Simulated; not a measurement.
**Single-point calculation of Sn$_{2}$O$_{5}$ (part 1 of 2)**

Sn$_{2}$O$_{5}$ (slab, 28 atoms in the cell), computed with DFT, PBEsol, plane waves, PAW, no spin polarisation.

The structure derives from an entry of the Crystallography Open Database. Some settings of this run were made unusual or wrong on purpose.

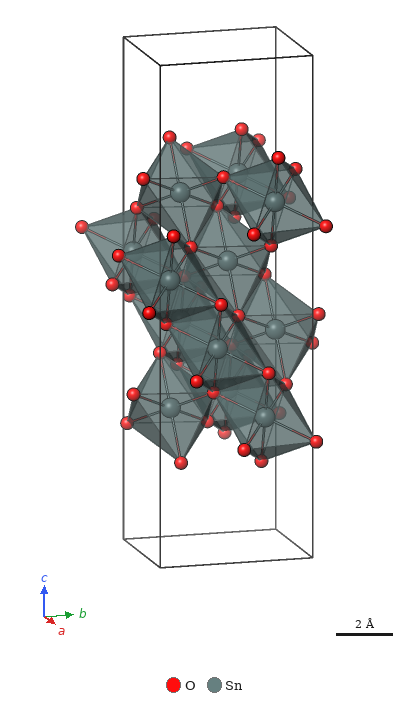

The input geometry (polyhedral view of the cell of the calculation, with the vacuum cut short, seen slightly off an axis; polyhedra are completed across the faces of the cell).

**Input**
```yaml
crystal:
  lattice:
    - [4.768968947, 0.0, 0.0]
    - [0.0, 5.7498215922, 0.0]
    - [0.0, 0.0, 26.6887156794]
  atoms:
    - { symbol: O, position: [0.6937234954, 0.2106948558, 0.2810176439] }
    - { symbol: O, position: [0.8062765046, 0.7106948558, 0.2810176439] }
    - { symbol: O, position: [0.1937234954, 0.97722881, 0.3196934639] }
    - { symbol: O, position: [0.3062765046, 0.47722881, 0.3196934639] }
    - { symbol: Sn, position: [0.0, 0.6879236658, 0.3502666654] }
    - { symbol: Sn, position: [0.5, 0.1879236658, 0.3502666654] }
    - { symbol: O, position: [0.6937234954, 0.8986185217, 0.380839867] }
    - { symbol: O, position: [0.8062765046, 0.3986185217, 0.380839867] }
    - { symbol: O, position: [0.1937234954, 0.6651524759, 0.4195156869] }
    - { symbol: O, position: [0.3062765046, 0.1651524759, 0.4195156869] }
    - { symbol: Sn, position: [0.0, 0.3758473317, 0.4500888885] }
    - { symbol: Sn, position: [0.5, 0.8758473317, 0.4500888885] }
    - { symbol: O, position: [0.6937234954, 0.5865421875, 0.48066209] }
    - { symbol: O, position: [0.8062765046, 0.0865421875, 0.48066209] }
    - { symbol: O, position: [0.1937234954, 0.3530761417, 0.51933791] }
    - { symbol: O, position: [0.3062765046, 0.8530761417, 0.51933791] }
    - { symbol: Sn, position: [0.0, 0.0637709975, 0.5499111115] }
    - { symbol: Sn, position: [0.5, 0.5637709975, 0.5499111115] }
    - { symbol: O, position: [0.6937234954, 0.2744658533, 0.5804843131] }
    - { symbol: O, position: [0.8062765046, 0.7744658533, 0.5804843131] }
    - { symbol: O, position: [0.1937234954, 0.0409998075, 0.619160133] }
    - { symbol: O, position: [0.3062765046, 0.5409998075, 0.619160133] }
    - { symbol: Sn, position: [0.0, 0.7516946634, 0.6497333346] }
    - { symbol: Sn, position: [0.5, 0.2516946634, 0.6497333346] }
    - { symbol: O, position: [0.6937234954, 0.9623895192, 0.6803065361] }
    - { symbol: O, position: [0.8062765046, 0.4623895192, 0.6803065361] }
    - { symbol: O, position: [0.1937234954, 0.7289234734, 0.7189823561] }
    - { symbol: O, position: [0.3062765046, 0.2289234734, 0.7189823561] }
basis:
  ecutwfc: 30
kpoints:
  mp_grid: { grid: [6, 5, 1] }
hamiltonian:
  xc: pbesol
scf:
  occupations: { method: gaussian, width: 0.05 }
  max_iter: 75
output:
  forces: true
  eigenvalues: true
  stress: true
efield:
  axis: 3
  dipole_correction: true
  ramp_width: 0.04
```

Run on 4 threads of Intel Xeon @ 2.50GHz (Skylake/Cascade Lake), 192 GiB of memory available, shared host.

Launch command:
```bash
dft run input.yaml --threads 4 --pin off --max-ram 10240MiB --backend cpu --events-out ev --progress --plain --runs-dir out
```

**The program's output**
```
Warning: basis.ecutwfc = 30 eV is below the records' recommended 420 eV, and the density's cutoff is lower with it unless basis.ecutrho_ratio is high enough to keep the records' density cutoff: compare with a run at a higher cutoff
Engine: dft, x86_64-unknown-linux-gnu
Pseudopotentials: kind: paw
Pseudopotential: O, paw, valence charge 6, recommended cutoff 420 eV (normal), O.paw
Pseudopotential: Sn, paw, valence charge 14, recommended cutoff 420 eV (normal), Sn.paw
Functional definition: PBEsol
  exchange = pbesol_x
  correlation = pbesol_c
Crystal: 28 atoms, lattice volume = 731.824 Å³
Basis set: ecut = 30 eV, 267 PW (Γ), exchange–correlation on 18×24×96 points (8 copies of the dense FFT grid, shifted against one another)
Bands: 144, of which v1, the nominal top of the filled ones, is band 116 counted from 1 (115 counted from 0)
Symmetry: 2 space group operations
k-points: 12 of 30 (time reversal used)
Non-local potential: O, projectors of the file, l = 0: 2, l = 1: 2, l = 2: 1
Non-local potential: Sn, projectors of the file, l = 0: 2, l = 1: 2, l = 2: 2, l = 3: 2
PAW form: soft (Blöchl's): semilocal exchange-correlation on the pseudo side does not see the compensation charge
PAW frozen core: O, regenerated for the run's functional, and the local potential with it (the file was generated under x = pbe(κ = 0.804, μ = 0.2195149727645171), c = pbe(β = 0.06672455060314922))
PAW frozen core: Sn, regenerated for the run's functional, and the local potential with it (the file was generated under x = pbe(κ = 0.804, μ = 0.2195149727645171), c = pbe(β = 0.06672455060314922))
PAW one-centre angular grid: O, 110 points (default); XC on 64 Gauss nodes
PAW one-centre angular grid: Sn, 590 points (default); XC on 64 Gauss nodes
Initial density: superposition of atomic densities (neutral atoms: chi_scale 0, normalization atom), corrected by the library's trained network
Initial wavefunctions: pseudopotential atomic-orbital guess
Functional: x = pbesol(κ = 0.804, μ = 0.12345679012345678), c = pbesol(β = 0.046)
SCF iter   1: F=—  HF=-54514.148540 eV  |F-HF|=—  |Δ(HF+E_count)|=         —  Δρ=8.78e-1  dr2=2.74e4  ethr=1.77e-3  p=0.000 e·Å  D=1.09e-13 V/Å  ΔV_dip=-0.00 eV  dr2_dipole=2.64e-1  V_vac-E_F(+/−)=-7.25/-7.24 eV  ⟨swp⟩=1.0  Hψ=3271  notcnv=0
efield: sawtooth ramp at fractional position 0.9800 (placed from the atoms, in the widest stretch of the axis that holds none; the zero of the levels goes with the place), width 0.0400; the density the first Hamiltonian is built on has a dipole p = 0.000 e·Å; the dipole correction subtracts the counter field D = 1.09e-13 V/Å, which shifts the + side's vacuum level by -0.00 eV against the − side's; the planar-averaged density in the ramp window peaks in size at 2.4e-3 e/Å³
preconditioner: auto → LDOS  [metal: Δε(μ)=0.021 eV  Ē_g=11.031 eV  σ=0.050 eV  W_gap=0.23  n_scr=144 (ndim 8)  ℏωp=20.5 eV  f_vac=0.429  D(μ)=10.08/eV (n_scr^D=44)  β→1.0]
SCF iter   2: F=—  HF=-50448.928921 eV  |F-HF|=—  |Δ(HF+E_count)|=    4.07e3  Δρ=1.43e-1  dr2=3.74e2  ethr=1.77e-3  p=-0.074 e·Å  D=-1.82e-2 V/Å  ΔV_dip=0.49 eV  dr2_dipole=2.26e0  V_vac-E_F(+/−)=3.98/2.83 eV  ⟨swp⟩=19.6  Hψ=17954  notcnv=0  defer=213
SCF iter   3: F=—  HF=-50206.431757 eV  |F-HF|=—  |Δ(HF+E_count)|=    2.42e2  Δρ=2.73e-2  dr2=2.66e2  ethr=1.77e-3  p=-0.017 e·Å  D=-4.26e-3 V/Å  ΔV_dip=0.11 eV  dr2_dipole=1.32e-2  V_vac-E_F(+/−)=-1.36/-1.82 eV  ⟨swp⟩=10.9  Hψ=6464  notcnv=0  defer=256
SCF iter   4: F=—  HF=-50183.706481 eV  |F-HF|=—  |Δ(HF+E_count)|=    2.27e1  Δρ=1.15e-2  dr2=7.82e1  ethr=1.77e-3  p=-0.014 e·Å  D=-3.36e-3 V/Å  ΔV_dip=0.09 eV  dr2_dipole=2.71e-2  V_vac-E_F(+/−)=1.82/1.59 eV  ⟨swp⟩=12.7  Hψ=5138  notcnv=0  defer=240
SCF iter   5: F=—  HF=-50177.336629 eV  |F-HF|=—  |Δ(HF+E_count)|=    6.37e0  Δρ=7.87e-3  dr2=4.36e1  ethr=1.77e-3  p=-0.289 e·Å  D=-7.14e-2 V/Å  ΔV_dip=1.91 eV  dr2_dipole=7.29e-1  V_vac-E_F(+/−)=3.96/1.36 eV  ⟨swp⟩=8.1  Hψ=3598  notcnv=0  defer=238
SCF iter   6: F=—  HF=-50171.096328 eV  |F-HF|=—  |Δ(HF+E_count)|=    6.24e0  Δρ=7.36e-3  dr2=2.82e1  ethr=1.77e-3  p=-0.315 e·Å  D=-7.78e-2 V/Å  ΔV_dip=2.08 eV  dr2_dipole=6.41e-1  V_vac-E_F(+/−)=7.64/4.98 eV  ⟨swp⟩=8.3  Hψ=4527  notcnv=0  defer=245
SCF iter   7: F=—  HF=-50157.032924 eV  |F-HF|=—  |Δ(HF+E_count)|=    1.41e1  Δρ=3.02e-3  dr2=4.66e-1  ethr=1.77e-3  p=-0.069 e·Å  D=-1.71e-2 V/Å  ΔV_dip=0.46 eV  dr2_dipole=9.42e-2  V_vac-E_F(+/−)=29.70/29.99 eV  ⟨swp⟩=11.7  Hψ=5320  notcnv=0  defer=261
SCF iter   8: F=—  HF=-50156.991758 eV  |F-HF|=—  |Δ(HF+E_count)|=   4.12e-2  Δρ=1.24e-3  dr2=2.71e-1  ethr=2.01e-4  p=0.018 e·Å  D=4.46e-3 V/Å  ΔV_dip=-0.12 eV  dr2_dipole=1.15e-2  V_vac-E_F(+/−)=29.34/30.07 eV  ⟨swp⟩=6.1  Hψ=4445  notcnv=0  defer=269
SCF iter   9: F=—  HF=-50156.835939 eV  |F-HF|=—  |Δ(HF+E_count)|=   1.56e-1  Δρ=5.62e-4  dr2=2.69e-2  ethr=1.17e-4  p=0.008 e·Å  D=2.04e-3 V/Å  ΔV_dip=-0.05 eV  dr2_dipole=2.25e-3  V_vac-E_F(+/−)=27.77/28.32 eV  ⟨swp⟩=4.2  Hψ=2508  notcnv=0  defer=256
SCF iter  10: F=—  HF=-50156.827629 eV  |F-HF|=—  |Δ(HF+E_count)|=   8.31e-3  Δρ=2.48e-4  dr2=1.40e-2  ethr=1.16e-5  p=0.001 e·Å  D=2.25e-4 V/Å  ΔV_dip=-0.01 eV  dr2_dipole=1.73e-5  V_vac-E_F(+/−)=26.76/27.20 eV  ⟨swp⟩=6.1  Hψ=4289  notcnv=0  defer=254
SCF iter  11: F=—  HF=-50156.821935 eV  |F-HF|=—  |Δ(HF+E_count)|=   5.69e-3  Δρ=8.21e-5  dr2=1.03e-3  ethr=6.05e-6  p=0.004 e·Å  D=9.22e-4 V/Å  ΔV_dip=-0.02 eV  dr2_dipole=1.29e-4  V_vac-E_F(+/−)=27.07/27.54 eV  ⟨swp⟩=3.5  Hψ=2677  notcnv=0  defer=252
SCF iter  12: F=—  HF=-50156.821683 eV  |F-HF|=—  |Δ(HF+E_count)|=   2.52e-4  Δρ=3.55e-5  dr2=1.61e-4  ethr=4.42e-7  p=0.003 e·Å  D=7.33e-4 V/Å  ΔV_dip=-0.02 eV  dr2_dipole=1.56e-4  V_vac-E_F(+/−)=27.15/27.62 eV  ⟨swp⟩=5.3  Hψ=3972  notcnv=0  defer=252
SCF iter  13: F=—  HF=-50156.821679 eV  |F-HF|=—  |Δ(HF+E_count)|=   3.94e-6  Δρ=1.73e-5  dr2=5.09e-5  ethr=6.94e-8  p=0.002 e·Å  D=4.22e-4 V/Å  ΔV_dip=-0.01 eV  dr2_dipole=5.32e-5  V_vac-E_F(+/−)=27.17/27.63 eV  ⟨swp⟩=4.8  Hψ=3283  notcnv=0  defer=252
SCF iter  14: F=—  HF=-50165.715224 eV  |F-HF|=—  |Δ(HF+E_count)|=    8.89e0  Δρ=6.94e-5  dr2=2.20e-4  ethr=2.19e-8  p=0.001 e·Å  D=1.29e-4 V/Å  ΔV_dip=-0.00 eV  dr2_dipole=3.10e-7  V_vac-E_F(+/−)=27.17/27.63 eV  ⟨swp⟩=9.3  Hψ=8082  notcnv=0  defer=252
SCF iter  15: F=—  HF=-50165.715209 eV  |F-HF|=—  |Δ(HF+E_count)|=   1.50e-5  Δρ=5.56e-5  dr2=1.42e-4  ethr=2.19e-8  p=0.000 e·Å  D=7.21e-5 V/Å  ΔV_dip=-0.00 eV  dr2_dipole=1.48e-6  V_vac-E_F(+/−)=27.17/27.63 eV  ⟨swp⟩=2.2  Hψ=1803  notcnv=0  defer=250
SCF iter  16: F=—  HF=-50165.715190 eV  |F-HF|=—  |Δ(HF+E_count)|=   1.94e-5  Δρ=3.18e-5  dr2=4.78e-5  ethr=2.19e-8  p=0.000 e·Å  D=3.02e-5 V/Å  ΔV_dip=-0.00 eV  dr2_dipole=2.11e-6  V_vac-E_F(+/−)=27.17/27.62 eV  ⟨swp⟩=3.0  Hψ=2023  notcnv=0  defer=250
SCF iter  17: F=—  HF=-50165.715185 eV  |F-HF|=—  |Δ(HF+E_count)|=   4.93e-6  Δρ=2.23e-5  dr2=2.38e-5  ethr=2.06e-8  p=0.000 e·Å  D=3.49e-5 V/Å  ΔV_dip=-0.00 eV  dr2_dipole=7.58e-7  V_vac-E_F(+/−)=27.17/27.62 eV  ⟨swp⟩=1.7  Hψ=1732  notcnv=0  defer=250
SCF iter  18: F=—  HF=-50165.715182 eV  |F-HF|=—  |Δ(HF+E_count)|=   3.50e-6  Δρ=9.73e-6  dr2=4.37e-6  ethr=1.03e-8  p=0.000 e·Å  D=1.90e-5 V/Å  ΔV_dip=-0.00 eV  dr2_dipole=1.99e-7  V_vac-E_F(+/−)=27.17/27.62 eV  ⟨swp⟩=3.5  Hψ=2303  notcnv=0  defer=250
SCF iter  19: F=—  HF=-50165.715181 eV  |F-HF|=—  |Δ(HF+E_count)|=   6.07e-7  Δρ=1.58e-6  dr2=1.69e-7  ethr=1.89e-9  p=0.000 e·Å  D=6.83e-6 V/Å  ΔV_dip=-0.00 eV  dr2_dipole=2.24e-8  V_vac-E_F(+/−)=27.17/27.62 eV  ⟨swp⟩=4.0  Hψ=3391  notcnv=0  defer=250
SCF iter  20: F=-50165.715181 eV  HF=-50165.715181 eV  |F-HF|=1.03e-8  |Δ(HF+E_count)|=   8.25e-9  Δρ=5.98e-7  dr2=1.01e-8  ethr=4.31e-11  p=0.000 e·Å  D=2.45e-6 V/Å  ΔV_dip=-0.00 eV  dr2_dipole=2.03e-9  V_vac-E_F(+/−)=27.17/27.62 eV  ⟨swp⟩=29.1  Hψ=17107  notcnv=0
WARN: efield: at this solve's end the planar-averaged density reaches 5.18e-3 e/Å³ inside the ramp window [0.9425, 0.0575] (bound 1e-5 e/Å³); the window's nearer edge stands 5.97 Å from this solve's nearest atom along the axis. Its work functions, free energy, forces, stress, dipole, levels and responses can be off, and this figure does not tell by how much. The cell may have no vacuum along `efield.axis`. A short vacuum, a low `basis.ecutwfc` or `basis.ecutrho_ratio` and negative occupations (`scf.occupations.method`) can put density there. See the manual's quickstart, § The vacuum guard
SCF 1 converged in 20 iterations: F = -50165.715181 eV  dr2 = 1.01e-8
  greatest PAW one-centre occupation: 1.617 electrons in one spin orbital (limit 2), on the Sn atom at site 17 (counted from 0), in its partial waves of l = 1
```

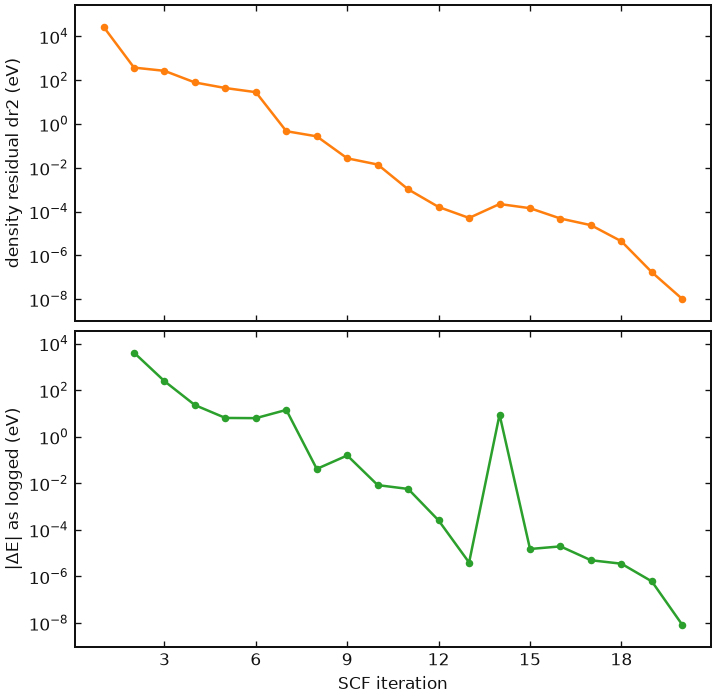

Convergence of the self-consistent field: density residual dr2 and size of the energy change against the SCF iteration. The residual comes down, with one marked jump up, by a factor of about 4, at step 14.

```
SCF converged after 20 iterations
Free energy (F): -50165.715181 eV
Harris-Foulkes:  -50165.715181 eV  (|F-HF|=1.03e-8)
Internal energy: -50165.702727 eV  (E = F + TS)
E sigma→0 (E₀):  -50165.708954 eV
Entropy (-TS):   -0.012454 eV (-0.445 meV/atom)
Fermi energy:    9.427128 eV
Dipole field:    D = -0.000029 V/Å  (p = -0.000118 e·Å, saw-weighted, corrected)
Work function:   Φ+ = 27.1693 eV (in doubt: plateau slope 1.2e0 eV/Å)   Φ− = 27.6203 eV (in doubt: plateau slope 8.1e-1 eV/Å)
Levels:          The Fermi level and band energies are counted from a zero that moves with the ramp; work functions are not
Vacuum region:   at the solve's end the planar-averaged density reaches 5.18e-3 e/Å³ inside the ramp window [0.9425, 0.0575] (bound 1e-5 e/Å³)
--- Per-component energies (eV) ---
  E_band       = -6067.538243
  E_kinetic    = 3810.881262
  E_local      = -234922.722341  (includes V_loc(G=0)·N_el)
  E_nonlocal   = 1204.413515
  E_hartree    = 113694.902244
  E_xc         = -4908.642834
  E_vxc        = -3202.249121  (∫ρ·V_xc dr)
  E_paw        = -32984.169391  (= ΣΔE_a)
  E_vpaw       = -375.438864  (= ΣTr[D̂ρ^β])
  E_aug_tail   = 27.772507  (compensation charges beyond the density's cutoff)
  E_efield     = 0.000000  (sawtooth field / dipole correction)
  E_vefield    = 0.000000  (∫n·V_field dr)
  E_ewald      = 103908.877835
  E_core_change = 2.984476  (= ΣΔE_core)
  E_smearing   = -0.012454  (= −TS)
  E_closure    = 0.000000  (closes the sum)
  Σ components = -50165.715181   (vs F -50165.715181, Δ=0.00e0)
```

The run behind this (28 atoms in its input) needed 12 s on 4 threads of Intel Xeon Platinum 8259CL (Skylake/Cascade Lake). The machine was shared with other jobs. The program was a development build.
